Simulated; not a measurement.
# Structure of In₂O₃

In₂O₃ in the trigonal space group R3̄c, with a = 5.462 Å and c = 14.372 Å. This is the relaxed structure, by LDA.

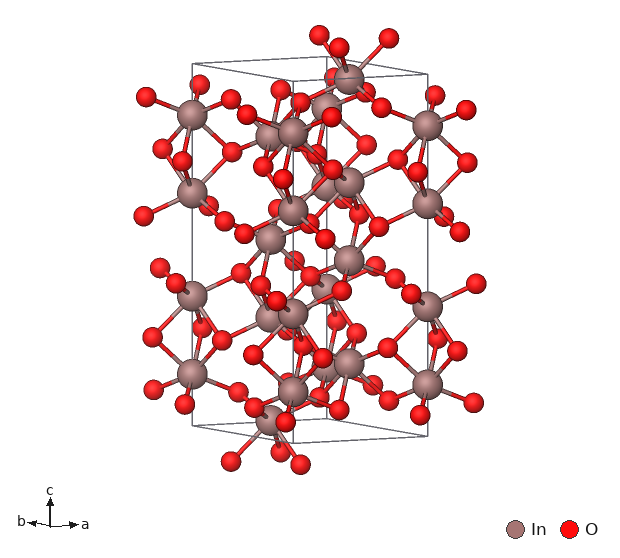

The frame is the conventional cell. Atoms beyond the cell are drawn where they complete the neighbours of those inside.

Around each In lie six O, three at 2.11 Å and three at 2.24 Å. Each O is bound to four In. Taken together, the bonds run through the whole crystal in three dimensions.

The conventional cell holds 6 formula units in 371.3 Å³, which makes a density of 7.45 g/cm³.

Cost of the run (cell relaxation, LDA, In2O3, 10 atoms, k-mesh 6×6×6, cutoff 420 eV): 25 s of wall time on 8 threads of Intel Xeon at 2.70GHz, shared host.
